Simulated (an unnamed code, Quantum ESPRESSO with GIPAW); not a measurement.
# 43Ca assignment in Ca3(PO4)2

The values are calculated: DFT, PBEsol, plane-wave PAW (pslibrary 1.0.0 recipes), scalar-relativistic, GIPAW shieldings (Quantum ESPRESSO with GIPAW, a patched development version); field gradients by the unnamed code. Shifts follow from reference lines fitted to measured solids with this functional and these files. 43Ca: δ = (1116 − σ) / 1.218, zero at aqueous Ca2+, fitted to 5 measured values, from CaCl2, CaCrO4, Ca(OH)2, CaSO4·2H2O and CaO, with a scatter of 6.0 ppm r.m.s., with σ taken with the shape term of a sphere (7.8 ppm here). Kinds of site that fitted badly were split off after the misses were seen, so the scatter is that of the points kept. Spans are on the shift scale.

```cif
data_structure
_symmetry_space_group_name_H-M 'P 1'
_symmetry_Int_Tables_number 1
_cell_length_a 5.2719
_cell_length_b 5.2719
_cell_length_c 7.2338
_cell_angle_alpha 90.287
_cell_angle_beta 90.287
_cell_angle_gamma 115.559
_cell_volume 181.37
loop_
_atom_site_label
_atom_site_type_symbol
_atom_site_fract_x
_atom_site_fract_y
_atom_site_fract_z
_atom_site_occupancy
Ca1 Ca 0.00848 0.99132 0.27304 1
Ca2 Ca 0.00868 0.99152 0.72696 1
Ca3 Ca 0.68815 0.31185 0.00000 1
P4 P 0.34716 0.65284 0.00000 1
P5 P 0.65164 0.34836 0.50000 1
O6 O 0.23100 0.31929 0.99458 1
O7 O 0.68071 0.76900 0.00542 1
O8 O 0.25863 0.76248 0.82850 1
O9 O 0.23752 0.74137 0.17150 1
O10 O 0.74367 0.24768 0.31898 1
O11 O 0.75232 0.25633 0.68102 1
O12 O 0.32475 0.22076 0.50145 1
O13 O 0.77924 0.67525 0.49855 1
```

The cell is a computed entry of the Materials Project; it need not be the form that is stable at ambient conditions. The coordinates shown are those after relaxation (atoms relaxed).

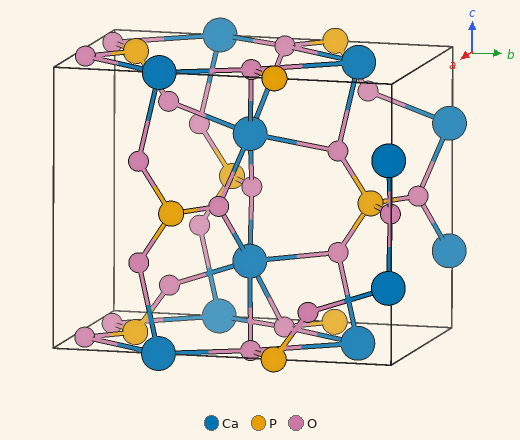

The structure (calcium blue, phosphorus orange, oxygen pink). Some periodic images of atoms are drawn too.

The Ca sites:

| site | atom no. | atoms in cell | site symmetry | surroundings | bonds (Å) |
| --- | --- | --- | --- | --- | --- |
| Ca(1) | 1 | 2 | 1 | CaO6 | 2.26 to 2.59 |
| Ca(2) | 3 | 1 | 2 | CaO8 | 2.37 to 3.05 |

The lines, in order of position:

| line | δ_iso (ppm) | relative area | span (ppm) | skew | \|C_Q\| (MHz) | η_Q |
| --- | --- | --- | --- | --- | --- | --- |
| A | 37 | 2 | 35 | -0.22 | 2.15 | 0.60 |
| B | 7 | 1 | 128 | 0.05 | 3.74 | 0.61 |

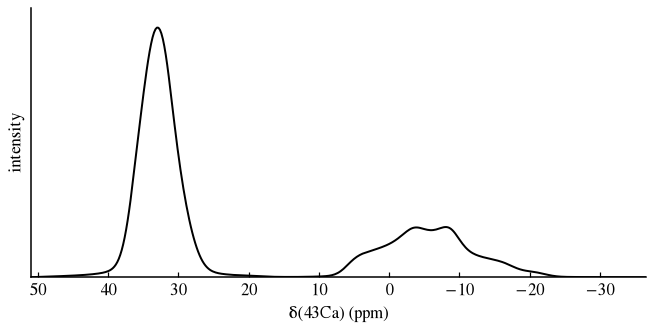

Simulated spectrum: 43Ca fast MAS, 20 T (57.4 MHz), central transition to second order, lines broadened by 3 ppm; rigid lattice, with dipolar and J couplings and satellite transitions left out. Most prominent maxima (ppm: height): 33.0: 1.00, -8.2: 0.20.

**Question.** Which site gives which line?

By the calculation: A is Ca(1) (CaO6); B is Ca(2) (CaO8). The areas settle A and B, whose multiplicities are unique. The largest C_Q goes with Ca(2), whose bond lengths spread most.

Wall times in the study that this comes from, which may hold more runs than are used here (PBEsol, Ca3P2O8, 13 atoms, k-mesh 4×4×3), on shared hosts:

| program | run | cutoff | hardware | wall time |
| --- | --- | --- | --- | --- |
| unnamed code | SCF and fields at the nuclei | 420 eV | 4 threads of Arm Neoverse V1 | 5.2 s |

Each time is that of one step. Some steps read the files of earlier runs, which need not all be listed here.

[Banner, clock, file and message-heading lines were taken out of the pw.x and gipaw.x logs.]

[Logs are printed without paths, hosts, clocks, repeated set-up lines and the standing remarks that a program may print on its own settings, such as how far it seeks lower states.]

[Hosts, paths, dates, database ids (printed as entryN), source tags and the programs' standing remarks are cut or masked in the printed files.]

[This study's Quantum ESPRESSO runs used a patched development version (8.0dev).]
